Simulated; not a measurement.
## Run report: K2PtH4, single-point calculation

The run: single-point calculation of K2PtH4 (I4/mmm, 7 atoms in the cell). Method and program: DFT r2SCAN, scalar-relativistic, plane waves, PAW, no spin polarisation.

The structure derives from a Materials Project entry. Figures and captions count atoms from 1; the log counts them from 0 in places.

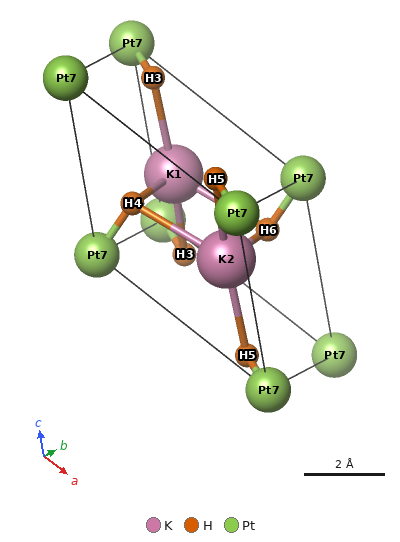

Fig. 1: The structure as given in the input (ball-and-stick view of the cell of the calculation, seen slightly off an axis; atoms are numbered from 1 in the order of the input). An atom can appear more than once, as a periodic image.

The input
```yaml
crystal:
  lattice:
    - [-2.87456018, 2.87456018, 3.86118883]
    - [2.87456018, -2.87456018, 3.86118883]
    - [2.87456018, 2.87456018, -3.86118883]
  atoms:
    - { symbol: K, position: [0.25, 0.75, 0.5] }
    - { symbol: K, position: [0.75, 0.25, 0.5] }
    - { symbol: H, position: [0.20278805, 0.79721195, 0.0] }
    - { symbol: H, position: [0.20278805, 0.20278805, 0.4055761] }
    - { symbol: H, position: [0.79721195, 0.20278805, 0.0] }
    - { symbol: H, position: [0.79721195, 0.79721195, 0.5944239] }
    - { symbol: Pt, position: [0.0, 0.0, 0.0] }
basis:
  ecutwfc: 500
  fft_grid_basis: typed
kpoints:
  mp_grid: { grid: [8, 8, 8] }
hamiltonian:
  xc: r2scan
  pseudopotentials: { kind: paw }
scf:
  occupations: { method: gaussian, width: 0.05 }
  n_extra_bands: 7
output:
  forces: true
  stress: false
  eigenvalues: true
  bader: false
  write_density: false
  volumetric_format: npy
  band_densities:
    - { e_range: [-2.11, -1.5] }
    - { e_range: [1.5, 2.11] }
    - { e_range: [-2.99, -1.48] }
    - { e_range: [-5.8, -5.59] }
    - { e_range: [-6.76, -6.18] }
    - { e_range: [-14.1, -13.71] }
  dos:
    e_range: [-30, 8]
    de: 0.02
    method: { smearing: { sigma: 0.03, scheme: gaussian } }
    projected: { site_lists: { H: [H], K: [K], Pt: [Pt] } }
checkpoint:
  read: start.run
  write: ck
  compress: false
  write_wavefunctions: false
  write_every: 100000
```

Launch command:
```bash
dft run input.yaml --threads 2 --pin off --max-ram 4096MiB --backend cpu --events-out ev --progress --plain --runs-dir out
```

Output
```
scf.n_extra_bands = 7 over 20 filled bands (N_el = 40.0): the run solves 27 bands
Engine: dft, aarch64-unknown-linux-gnu
Pseudopotentials: kind: paw
Pseudopotential: K, paw, valence charge 9, recommended cutoff 500 eV (meta_gga), K.paw
Pseudopotential: H, paw, valence charge 1, recommended cutoff 500 eV (meta_gga), H.paw
Pseudopotential: Pt, paw, valence charge 18, recommended cutoff 500 eV (meta_gga), Pt.paw
Functional definition: r2SCAN
  parameter k0 = 0.174
  parameter k1 = 0.065
  parameter a1 = 4.9479
  exchange = r2scan_x(k0 = k0, k1 = k1, a1 = a1)
  correlation = r2scan_c
Crystal: 7 atoms, lattice volume = 127.621 Å³
Basis set: ecut = 500 eV, 3231 PW (Γ), exchange–correlation on 180×180×180 points (64 copies of the dense FFT grid, shifted against one another)
Bands: 27, of which v1, the nominal top of the filled ones, is band 20 counted from 1 (19 counted from 0)
Symmetry: 16 space group operations
Space group: I4/mmm (ITA 139), of the structure as read, at distance tolerance 5.0e-5 Å
k-points: 59 of 512
Non-local potential: K, projectors of the file, l = 0: 3, l = 1: 2, l = 2: 2
Non-local potential: H, projectors of the file, l = 0: 2, l = 1: 1
Non-local potential: Pt, projectors of the file, l = 0: 3, l = 1: 2, l = 2: 2, l = 3: 1
PAW form: soft (Blöchl's): semilocal exchange-correlation on the pseudo side does not see the compensation charge
PAW frozen core: K, regenerated for the run's functional (the file was generated under x = pbe(κ = 0.804, μ = 0.2195149727645171), c = pbe(β = 0.06672455060314922))
PAW frozen core: Pt, regenerated for the run's functional (the file was generated under x = pbe(κ = 0.804, μ = 0.2195149727645171), c = pbe(β = 0.06672455060314922))
PAW one-centre angular grid: K, 302 points (default); XC on 160 Gauss nodes
PAW one-centre angular grid: H, 302 points (default); XC on 160 Gauss nodes
PAW one-centre angular grid: Pt, 590 points (default); XC on 160 Gauss nodes
Initial density: read from a saved state, or passed on in memory by an earlier SCF of this step, an earlier step, the calling program or the single point that the run made first
Stability of the state it starts from, as read at its close in the unpolarized treatment: not read negative (Ritz values of 1 − χ₀K, real part plus size of imaginary part, from 0.97 to 1.4, by its mixing steps under the symmetry group of the SCF that read it)
Initial wavefunctions: pseudopotential atomic-orbital guess
Functional: x = r2scan, c = r2scan; τ floored in thin density (d = 2e-4 eV/Å³)
iter 1 solved again at ethr=8.39e-8 eV; its pass at ethr=3.10e-3 eV (dr2=3.36e-5 eV) is discarded
SCF iter   1: F=—  HF=-15688.961193 eV  |F-HF|=—  |Δ(HF+E_count)|=         —  Δρ=2.73e-6  dr2=1.30e-8  dr2_τ=1.62e-9  ethr=8.39e-8  ⟨swp⟩=3.8  Hψ=12027  notcnv=0
preconditioner: auto → Resta (q_TF=auto, 2.249 Å⁻¹)  ε∞=2.7  [insulator: Δε(μ)=3.017 eV  Ē_g=13.169 eV  σ=0.050 eV  W_gap=1.00  n_scr=26 (ndim 8)  ℏωp=17.4 eV  f_vac=0.166  D(μ)=0.00/eV (n_scr^D=0)  ε∞_Penn≈2.7]
SCF iter   2: F=-15688.961193 eV  HF=-15688.961193 eV  |F-HF|=6.54e-9  |Δ(HF+E_count)|=   5.95e-8  Δρ=1.51e-6  dr2=5.68e-9  dr2_τ=1.11e-10  ethr=3.24e-11  ⟨swp⟩=7.2  Hψ=7278  notcnv=0
SCF 1 converged in 2 iterations: F = -15688.961193 eV  dr2 = 5.68e-9
  greatest PAW one-centre occupation: 1.000 electrons in one spin orbital (limit 2), on the Pt atom at site 6 (counted from 0), in its partial waves of l = 0
SCF converged after 2 iterations
Free energy (F): -15688.961193 eV
Harris-Foulkes:  -15688.961193 eV  (|F-HF|=6.54e-9)
Internal energy: -15688.961193 eV  (E = F + TS)
E sigma→0 (E₀):  -15688.961193 eV
Fermi energy:    3.800724 eV
--- Per-component energies (eV) ---
  E_band       = -706.069917
  E_kinetic    = 1202.334341
  E_local      = -4633.568861  (includes V_loc(G=0)·N_el)
  E_nonlocal   = 230.284273
  E_hartree    = 1781.332000
  E_xc         = -556.025174
  E_vxc        = -764.372360  (∫ρ·V_xc dr)
  E_paw        = -11057.293256  (= ΣΔE_a)
  E_vpaw       = -350.702281  (= ΣTr[D̂ρ^β])
  E_aug_tail   = -0.001441  (compensation charges beyond the density's cutoff)
  E_vtau       = 47.290509  (kinetic-family band-sum trace: ∫τ·v_τ [+ j·A + Jᵃ·Aᵃ] dr)
  E_ewald      = -2655.399211
  E_core_change = -0.623865  (= ΣΔE_core)
  E_smearing   = -0.000000  (= −TS)
  E_closure    = 0.000000  (closes the sum)
  Σ components = -15688.961193   (vs F -15688.961193, Δ=0.00e0)
--- Forces (eV/Å), atoms counted from 1 ---
  atom   1  K      0.00000000    -0.00000000     0.00000000
  atom   2  K     -0.00000000    -0.00000000     0.00000000
  atom   3  H      0.00606658    -0.00606658    -0.00000000
  atom   4  H     -0.00606658    -0.00606658     0.00000000
  atom   5  H     -0.00606658     0.00606658    -0.00000000
  atom   6  H      0.00606658     0.00606658     0.00000000
  atom   7  Pt     0.00000000     0.00000000     0.00000000
  max |Σ_I F_I| component: 3.47e-18 eV/Å
--- Band table (eV; the first three rows and the last of 59) ---
  k-point 0: bands = ["-95.6460", "-49.4460", "-49.4460", "-48.8980", "-27.3612", "-27.3261", "-10.1667", "-10.1536", "-10.1536", "-10.0472", "-10.0472", "-9.9655", "-2.9301", "-1.9139", "1.3923", "1.3923", "1.5046", "1.9351", "1.9351", "1.9861", "7.3424", "7.9186", "8.1231", "9.5804", "11.6598", "11.6598", "11.7396"]
  k-point 1: bands = ["-95.6460", "-49.4460", "-49.4460", "-48.8980", "-27.3597", "-27.3273", "-10.1717", "-10.1558", "-10.1326", "-10.0768", "-10.0455", "-9.9636", "-2.8578", "-1.9197", "1.2478", "1.4208", "1.5065", "1.9182", "1.9384", "2.0795", "7.3498", "7.8583", "8.3076", "9.5182", "11.2024", "11.4377", "11.5894"]
  k-point 2: bands = ["-95.6460", "-49.4460", "-49.4460", "-48.8980", "-27.3562", "-27.3304", "-10.1836", "-10.1612", "-10.1468", "-10.0813", "-10.0413", "-9.9591", "-2.6791", "-1.9362", "1.0216", "1.4831", "1.5178", "1.8755", "1.9464", "2.2027", "7.1749", "7.3597", "9.2740", "9.5542", "10.2125", "11.0613", "11.5613"]
  k-point 58: bands = ["-95.6460", "-49.4460", "-49.4460", "-48.8981", "-27.3434", "-27.3423", "-10.2651", "-10.2012", "-10.2012", "-10.0231", "-10.0231", "-9.9364", "-2.4093", "-1.8234", "1.3779", "1.5315", "1.5315", "1.9622", "1.9622", "2.2587", "5.3087", "6.7813", "8.9877", "9.5091", "9.6748", "10.3119", "10.3119"]
--- Band densities, each state counted as filled ---
  window                                       electrons  max residual (eV)  cut levels
  e_range: [-2.11, -1.5]                        6.000000             2.4e-6           0
  e_range: [1.5, 2.11]                          0.238281             4.1e-4           0
  e_range: [-2.99, -1.48]                      12.000000             2.4e-6           0
  e_range: [-5.8, -5.59]                        2.000000             2.3e-6           0
  e_range: [-6.76, -6.18]                       2.000000             7.4e-7           0
  e_range: [-14.1, -13.71]                     12.000000             2.4e-6           0
```

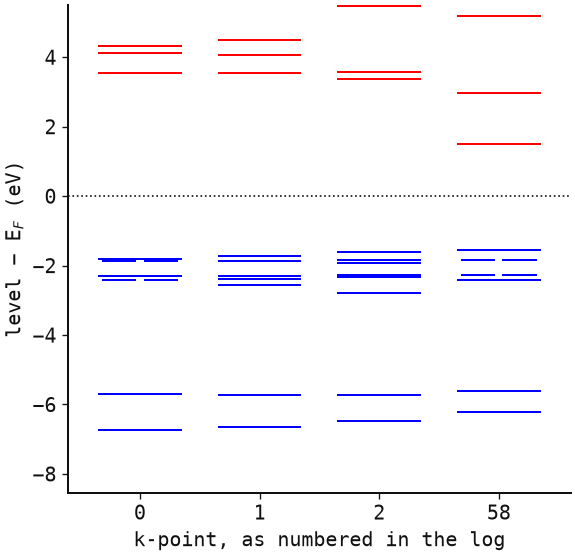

Fig. 2: Kohn–Sham levels near the Fermi level (dotted) at the few k-points that the log prints; levels within 0.02 eV of each other stand side by side. Among these points the highest filled and lowest empty levels are 3.05 eV apart; the gap on the full mesh, 3.02 eV, has an edge at a point that isn't printed.

Key numbers

```tsv
quantity	value
outcome	converged
space group (tolerance 0.01 Å)	I4/mmm (139)
electrons treated	40
free energy	−15688.9612 eV
Fermi energy	3.801 eV
gap on the k-point mesh	3.02 eV
largest force (length of the vector)	0.009 eV/Å
hardware	2 threads of Arm Neoverse N1, 98 GiB of memory available, shared host
wall time	17 s (CPU time 32 s)
peak memory	0.88 GiB
```

Notes

Spin–orbit coupling is left out, which matters for Pt.
